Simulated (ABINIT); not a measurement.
# TlBr (Pm-3m): G0W0 with ABINIT, start to end, part 2 of 2

Aim: the G0W0 gap of TlBr (Pm-3m) on PBE, step by step.

ABINIT 10.8.3; PBE and many-body steps on it, plane waves. Known limits of the many-body steps: not at the basis limit; exchange with frozen shells missing; no spin-orbit coupling; coarse k mesh.

So far. Step 2 (Ground state): The gap is direct, at (0.500, 0.000, 0.000). Step 3 (Bands along the symmetry lines): The gap is 1.863 eV, as in the run before at this level.

## 4. Empty states on the mesh, 4×4×4 mesh, 225 bands

Level of this step: DFT, PBE, plane waves, norm-conserving pseudopotentials (ABINIT).

The sums over transitions need many empty states on a uniform mesh; this step solves for them.

Contents of run.abi:

```
acell 3*1.0 Angstrom
rprim 
  3.980000000000 0.000000000000 0.000000000000
  0.000000000000 3.980000000000 0.000000000000
  0.000000000000 0.000000000000 3.980000000000
ntypat 2
znucl 81 35
natom 2
typat 1 2
xred 
  0.000000000000 0.000000000000 0.000000000000
  0.500000000000 0.500000000000 0.500000000000
pp_dirpath "pseudos"
pseudos "Tl.upf, Br.upf"
ecut 27
ngkpt 4 4 4
nshiftk 1
shiftk 0 0 0
kptopt 1
chksymbreak 0
irdden 1
istwfk *1
nband 225
prtvol 0
optdriver 6
gwr_task "HDIAGO"
paral_kgb 0
occopt 1
indata_prefix "in"
outdata_prefix "out"
tmpdata_prefix "tmp"
```

Run with:

```console
OMP_NUM_THREADS=1 mpirun -n 8 abinit run.abi > log
```

Numbers of over 12 decimals in the logs are rounded to 6 here.

Log:

```text
[banner, memory and clock lines left out]
.Version 10.8.3 of ABINIT. v10.8.2 released Aug 2026.

 Symmetries : space group Pm -3 m (#221); Bravais cP (primitive cubic)
[... echo of the input left out ...]
== DATASET  1 ==================================================================
-   mpi_nproc: 8, omp_nthreads: 1 (-1 if OMP is not activated)

--- !DatasetInfo
iteration_state: {dtset: 1, }
dimensions: {natom: 2, nkpt: 10, mband: 225, nsppol: 1, nspinor: 1, nspden: 1, mpw: 2897, }
cutoff_energies: {ecut:  27.0, pawecutdg:  -1.0, }
electrons: {nelect:   2.00000000E+01, charge:   0.00000000E+00, occopt:   1.00000000E+00, tsmear:   1.00000000E-02, }

.Using double precision arithmetic; gwpc =  8

- Reading GS density from: in_DEN

--- Pseudopotential description ------------------------------------------------
- Tl Generated using ONCVPSP code by D. R. Hamann
- 81.00000  13.00000  171031                  znucl, zion, pspdat
12 -101130 2 -1 2032                          pspcod,pspxc,lmax,lloc,mmax
     nproj     2     2     2
  pspatm : epsatm=   37.39256818
         --- l  ekb(1:nproj) -->
             0    6.295440    0.907352
             1    4.391343    0.897014
             2   -2.699491   -0.589612
 pspatm: atomic psp has been read  and splines computed

- Br Generated using ONCVPSP code by D. R. Hamann
- 35.00000   7.00000  171031                  znucl, zion, pspdat
12 -101130 2 -1 1098                          pspcod,pspxc,lmax,lloc,mmax
     nproj     2     2     2
  pspatm : epsatm=   11.64859065
         --- l  ekb(1:nproj) -->
             0    8.455549    0.878460
             1    5.292495    0.880691
             2    2.589748    0.385882
 pspatm: atomic psp has been read  and splines computed

   9.80823177E+02                                ecore*ucvol(ha*bohr**3)

 Total charge density [el/Bohr^3]
)     Maximum=    7.0036E-01  at reduced coord.    0.9167    0.9167    0.9722
)     Minimum=    1.7277E-04  at reduced coord.    0.0000    0.0000    0.0000
   Integrated=    2.0000E+01

 === KS gaps after direct diagonalization ===
 Direct band gap semiconductor
 Fundamental gap:     1.863 (eV)
   VBM:     2.190 (eV) at k: [ 5.0000E-01,  0.0000E+00,  0.0000E+00]
   CBM:     4.053 (eV) at k: [ 5.0000E-01,  0.0000E+00,  0.0000E+00]
 Direct gap:         1.863 (eV) at k: [ 5.0000E-01,  0.0000E+00,  0.0000E+00]

== END DATASET(S) ==============================================================

 -outvars: echo values of variables after computation  --------
           etotal      0.0000000000E+00
            nband         225
             nkpt          10
          spgroup         221
 [... the other variables as echoed above ...]

 Calculation completed.
```

The job ended after 33 s (8 MPI ranks of Arm Neoverse V2, shared host; peak memory 4 GiB; 4.3 min of CPU time).

Numbers from this step:

* gap: 1.863 eV
* k of the valence top: 0.5, 0, 0
* k of the conduction bottom: 0.5, 0, 0
* least direct gap: 1.863 eV
* k points computed: 10
* lowest point of the top converged band, above the valence top: 119.4476 eV

On this mesh the gap is 1.863 eV.

## 5. Screening, 4×4×4 mesh, 217 bands, screening to 190.5 eV

The RPA dielectric matrix is built and inverted for each q.

This step: RPA screening on PBE, plane waves, norm-conserving pseudopotentials.

run.abi: that of step 4 with these lines changed.

```diff
@@ -20,10 +20,11 @@
 chksymbreak 0
-irdden 1
 istwfk *1
-nband 225
-prtvol 0
-optdriver 6
-gwr_task "HDIAGO"
-paral_kgb 0
 occopt 1
+irdwfk 1
+optdriver 3
+nband 217
+ecuteps 7
+inclvkb 2
+awtr 1
+symchi 1
 indata_prefix "in"
```

Log:

```text
.Version 10.8.3 of ABINIT. v10.8.2 released Aug 2026.

 Symmetries : space group Pm -3 m (#221); Bravais cP (primitive cubic)
[... echo of the input left out ...]
== DATASET  1 ==================================================================
-   mpi_nproc: 8, omp_nthreads: 1 (-1 if OMP is not activated)

--- !DatasetInfo
iteration_state: {dtset: 1, }
dimensions: {natom: 2, nkpt: 10, mband: 217, nsppol: 1, nspinor: 1, nspden: 1, mpw: 2897, }
cutoff_energies: {ecut:  27.0, pawecutdg:  -1.0, }
electrons: {nelect:   2.00000000E+01, charge:   0.00000000E+00, occopt:   1.00000000E+00, tsmear:   1.00000000E-02, }

 SCREENING: Calculation of the susceptibility and dielectric matrices

 Based on a program developped by R.W. Godby, V. Olevano, G. Onida, and L. Reining.
 Incorporated in ABINIT by V. Olevano, G.-M. Rignanese, and M. Torrent.
.Using double precision arithmetic ; gwpc =  8

[... cell and pseudopotentials left out ...]
--------------------------------------------------------------------------------

 ==== K-mesh for the wavefunctions ====
 Number of points in the irreducible wedge :    10
[... list of points left out ...]
 Together with 48 symmetry operations and time-reversal symmetry
 yields    64 points in the full Brillouin Zone.

 ==== Q-mesh for the screening function ====
 Number of points in the irreducible wedge :    10
[... list of points left out ...]
 Together with 48 symmetry operations and time-reversal symmetry
 yields    64 points in the full Brillouin Zone.

 setmesh: FFT mesh size selected  =    27x   27x   27
          total number of points  =        19683

 vcoul_init : cutoff-mode = AUXILIARY_FUNCTION
 q-points for optical limit:   1
     1)      0.000010    0.000020    0.000030

- screening: taking advantage of time-reversal symmetry
- Maximum band index for partially occupied states nbvw = 10
- Remaining bands to be divided among processors   nbcw = 207
- Number of bands treated by each node ~25

 Number of electrons calculated from density =   20.0000; Expected =   20.0000
 average of density, n =  0.047009
 r_s =    1.7189
 omega_plasma =   20.9145 [eV]

 calculating chi0 at frequencies [eV] :
  1    0.000000E+00    0.000000E+00
  2    0.000000E+00    2.091451E+01

--------------------------------------------------------------------------------
  q-point number  1        q = ( 0.000000, 0.000000, 0.000000) [r.l.u.]
--------------------------------------------------------------------------------
[... chi0 elements left out ...]
 For q-point:  0.000010 0.000020 0.000030
  dielectric constant =   6.5301
  dielectric constant without local fields =   7.7091

  Average fulfillment of the sum rule on Im[epsilon] for q-point    1 :    123.87  [%]
[... wings left out ...]
  q-point number  2        q = ( 0.250000, 0.000000, 0.000000) [r.l.u.]
--------------------------------------------------------------------------------
[... chi0 elements left out ...]
  Average fulfillment of the sum rule on Im[epsilon] for q-point    2 :    149.09  [%]

 [... 8 further q-points ...]
```

Elapsed: 41 s, on 8 MPI ranks; peak memory 1.7 GiB.

Numbers from this step:

```
ε∞ with local fields, on this mesh, along the program's q direction : 6.530
the same without local fields                                       : 7.709
plasma frequency                                                    : 20.91 eV
plane waves in the screening matrix                                 : 389
```

Local fields lower ε∞ by 15 %. On a Γ-centred mesh this coarse the value itself is usually too large, while a short band sum pulls it down.

## 6. Self-energy, 4×4×4 mesh, 217 bands, screening to 190.5 eV

The self-energy is evaluated for the states that the input lists, and the levels follow from it, in one-shot runs by the linearised quasiparticle equation.

This step: G0W0 on PBE, plane waves, norm-conserving pseudopotentials.

run.abi: that of step 5 with these lines changed.

```diff
@@ -23,8 +23,17 @@
 irdwfk 1
-optdriver 3
+optdriver 4
 nband 217
+gwcalctyp 0
+ecutsigx 27
+symsigma 1
+nkptgw 2
+kptgw 
+  0.5000000000 0.0000000000 0.0000000000
+  0.0000000000 0.0000000000 0.0000000000
+bdgw 
+  8 13
+  8 12
 ecuteps 7
-inclvkb 2
-awtr 1
-symchi 1
+irdscr 1
+ppmodel 1
 indata_prefix "in"
```

Log:

```text
.Version 10.8.3 of ABINIT. v10.8.2 released Aug 2026.

 Symmetries : space group Pm -3 m (#221); Bravais cP (primitive cubic)
[... echo of the input left out ...]
== DATASET  1 ==================================================================
-   mpi_nproc: 8, omp_nthreads: 1 (-1 if OMP is not activated)

--- !DatasetInfo
iteration_state: {dtset: 1, }
dimensions: {natom: 2, nkpt: 10, mband: 217, nsppol: 1, nspinor: 1, nspden: 1, mpw: 2897, }
cutoff_energies: {ecut:  27.0, pawecutdg:  -1.0, }
electrons: {nelect:   2.00000000E+01, charge:   0.00000000E+00, occopt:   1.00000000E+00, tsmear:   1.00000000E-02, }

 SIGMA: Calculation of the GW corrections

 Based on a program developped by R.W. Godby, V. Olevano, G. Onida, and L. Reining.
 Incorporated in ABINIT by V. Olevano, G.-M. Rignanese, and M. Torrent.
.Using double precision arithmetic ; gwpc =  8

[... cell and pseudopotentials left out ...]
--------------------------------------------------------------------------------

 ==== K-mesh for the wavefunctions ====
 Number of points in the irreducible wedge :    10
[... list of points left out ...]
 Together with 48 symmetry operations and time-reversal symmetry
 yields    64 points in the full Brillouin Zone.

 ==== Q-mesh for screening function ====
 Number of points in the irreducible wedge :    10
[... list of points left out ...]
 Together with 48 symmetry operations and time-reversal symmetry
 yields    64 points in the full Brillouin Zone.

 vcoul_init : cutoff-mode = AUXILIARY_FUNCTION
 q-points for optical limit:   1
     1)      0.000010    0.000020    0.000030
 setmesh: FFT mesh size selected  =    36x   36x   36
          total number of points  =        46656

 Number of electrons calculated from density =   20.0000; Expected =   20.0000
 average of density, n =  0.047009
 r_s =    1.7189
 omega_plasma =   20.9145 [eV]

 === KS Band Gaps ===
  >>>> For spin  1
   Minimum direct gap =   1.8632 [eV], located at k-point      :   0.5000  0.0000  0.0000
   Fundamental gap    =   1.8632 [eV], Top of valence bands at :   0.5000  0.0000  0.0000
                                       Bottom of conduction at :   0.5000  0.0000  0.0000
 SIGMA fundamental parameters:
 PLASMON POLE MODEL  1
 number of plane-waves for SigmaX                 2897
 number of plane-waves for SigmaC and W            389
 number of plane-waves for wavefunctions          2897
 number of bands                                   217
 number of independent spin polarizations            1
 number of spinorial components                      1
 number of k-points in IBZ                          10
 number of q-points in IBZ                          10
 number of symmetry operations                      48
 number of k-points in BZ                           64
 number of q-points in BZ                           64
 number of frequencies for dSigma/dE                 9
 frequency step for dSigma/dE [eV]                0.25
 number of omega for Sigma on real axis              0
 max omega for Sigma on real axis  [eV]           0.00
 zcut for avoiding poles [eV]                     0.10

 EPSILON^-1 parameters (SCR file):
 dimension of the eps^-1 matrix on file            389
 dimension of the eps^-1 matrix used               389
 number of plane-waves for wavefunctions          2897
 number of bands                                   217
 number of q-points in IBZ                          10
 number of frequencies                               2
 number of real frequencies                          1
 number of imag frequencies                          1

 matrix elements of self-energy operator (all in [eV])

 Perturbative Calculation

--- !SelfEnergy_ee
iteration_state: {dtset: 1, }
kpoint     : [   0.500,    0.000,    0.000, ]
spin       : 1
KS_gap     :    1.863
QP_gap     :    2.866
Delta_QP_KS:    1.003
data: !SigmaeeData |
     Band     E0 <VxcDFT>   SigX SigC(E0)      Z dSigC/dE  Sig(E)    E-E0       E
        8   1.391 -13.039 -16.517   2.255   0.782  -0.278 -13.995  -0.956   0.435
        9   1.391 -13.039 -16.517   2.255   0.782  -0.278 -13.995  -0.956   0.435
       10   2.190 -13.337 -15.807   1.154   0.794  -0.259 -14.382  -1.045   1.145
       11   4.053  -8.631  -5.809  -2.873   0.822  -0.217  -8.673  -0.042   4.011
       12   7.964  -9.444  -5.852  -3.432   0.813  -0.231  -9.315   0.130   8.093
       13   7.964  -9.444  -5.852  -3.432   0.813  -0.231  -9.315   0.130   8.093

--- !SelfEnergy_ee
iteration_state: {dtset: 1, }
kpoint     : [   0.000,    0.000,    0.000, ]
spin       : 1
KS_gap     :    8.318
QP_gap     :    9.698
Delta_QP_KS:    1.380
data: !SigmaeeData |
     Band     E0 <VxcDFT>   SigX SigC(E0)      Z dSigC/dE  Sig(E)    E-E0       E
        8   0.893 -12.379 -16.109   2.375   0.780  -0.281 -13.437  -1.058  -0.165
        9   0.893 -12.379 -16.109   2.375   0.780  -0.281 -13.437  -1.058  -0.165
       10   0.893 -12.379 -16.109   2.375   0.780  -0.281 -13.437  -1.058  -0.165
       11   9.211  -8.096  -3.650  -4.052   0.819  -0.222  -7.774   0.322   9.533
       12   9.211  -8.096  -3.650  -4.052   0.819  -0.222  -7.774   0.322   9.533

== END DATASET(S) ==============================================================
================================================================================

 -outvars: echo values of variables after computation  --------
           etotal      0.0000000000E+00
            nband         217
             nkpt          10
          spgroup         221
 [... the other variables as echoed above ...]

 Calculation completed.
```

The job ended after 28 s (8 MPI ranks; peak memory 2.2 GiB).

This step gave:

```
G0W0 gap on the points computed              : 2.866 eV
starting gap on the mesh                     : 1.863 eV
k of the valence top                         : 0.5, 0, 0
k of the conduction bottom                   : 0.5, 0, 0
Z at the valence top                         : 0.794
Z at the conduction bottom                   : 0.822
least direct G0W0 gap on the computed points : 2.866 eV
```

The gap on the mesh goes from 1.86 eV to 2.87 eV, a correction of +1.00 eV.

Limits: finite bands, cutoff and mesh; exchange with frozen shells missing; no spin-orbit coupling; coarse k mesh. v1 is the top filled band, c1 the lowest empty one. Levels before and after the correction, in eV, zero at the valence-band top of each column:

```
           conduction bottom  valence top
Kohn-Sham               1.86         0.00
     G0W0               2.87         0.00
```

```
                     level  energy (eV)
Kohn-Sham  (0.5 0 0) v3-v2       -0.799
Kohn-Sham     (0.5 0 0) v1        0.000
Kohn-Sham     (0.5 0 0) c1        1.863
Kohn-Sham  (0.5 0 0) c2-c3        5.773
     G0W0  (0.5 0 0) v3-v2       -0.710
     G0W0     (0.5 0 0) v1        0.000
     G0W0     (0.5 0 0) c1        2.866
     G0W0  (0.5 0 0) c2-c3        6.948
```

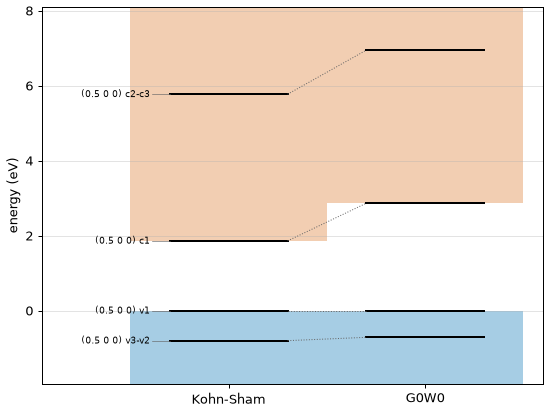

Levels before and after the correction. Shaded: valence and conduction bands.

## 7. Where the time went

Times are wall times on 8 MPI ranks of Arm Neoverse V2, shared host, good to a factor of about two.

```
                          step   time  share  memory (GiB)
                  ground state  5.3 s    5 %          0.52
bands along the symmetry lines  5.7 s    5 %          0.49
      empty states on the mesh   33 s   29 %           4.0
                     screening   41 s   37 %           1.7
                   self-energy   28 s   25 %           2.2
```

## 8. Results

| Property | Result |
| --- | --- |
| PBE gap | 1.86 eV, direct |
| G0W0 gap on the mesh | 2.87 eV |
| GW settings | 4×4×4 mesh, 217 bands, screening to 190.5 eV, Godby-Needs plasmon pole |
| known limits | not at the basis limit; exchange with frozen shells missing; no spin-orbit coupling; coarse k mesh |

G0W0 moves the gap on the mesh from 1.86 eV to 2.87 eV (+1.00 eV), with Z of 0.79 and 0.82 at the edges. Local fields lower the RPA ε∞ on this mesh from 7.71 to 6.53; a Γ-centred mesh this coarse tends to raise both, most where the direct gap is narrow, while a short band sum lowers them. Only 2 of the mesh's irreducible points were corrected, so a valley elsewhere could overtake. Bands and cutoff are finite, so the gap is not at the basis limit. The miss can reach some tenths of an eV and take either sign; the mesh is an error of its own. In the G0W0 run levels were corrected at 2 k points alone, so a gap called «on the mesh» is the least over those, and an edge elsewhere would be missed. The 4×4×4 mesh is coarse for this cell, which bears on the long-range parts of exchange and screening. Where an edge is built on 6p states of lead, bismuth or thallium, scalar-relativistic gaps usually stand too wide, by a few tenths to over one eV. The norm-conserving file of at least one element keeps a d shell over frozen s and p shells of the same row. Exchange with those shells is missing from the self-energy, an error of 0.3 to 0.9 eV in cases checked, whose sign depends on which edge lies on those atoms. The many-body steps are scalar-relativistic: spin-orbit coupling is not in them.

[Paths, hosts, dates, memory and timing lines, banners, echoed tables and standing remarks are left out of the program output.]

[Logs are printed without paths, hosts, clocks, repeated set-up lines and the standing remarks that a program may print on its own settings, such as how far it seeks lower states.]

[Runs of the session that timed out or met a known fault of the program may be left out.]

[Hosts, paths, dates, database ids (printed as entryN), source tags and the programs' standing remarks are cut or masked in the printed files.]

[G0W0 gaps are taken among the corrected bands and points alone; a level outside them can change the order at an edge.]

[Where the unnamed code stands beside ABINIT at settings called matched, ABINIT's density can come from a denser mesh and the files from another edition; pairs whose starting gaps differed by over 0.03 eV were left out, so agreement reads better than it is.]
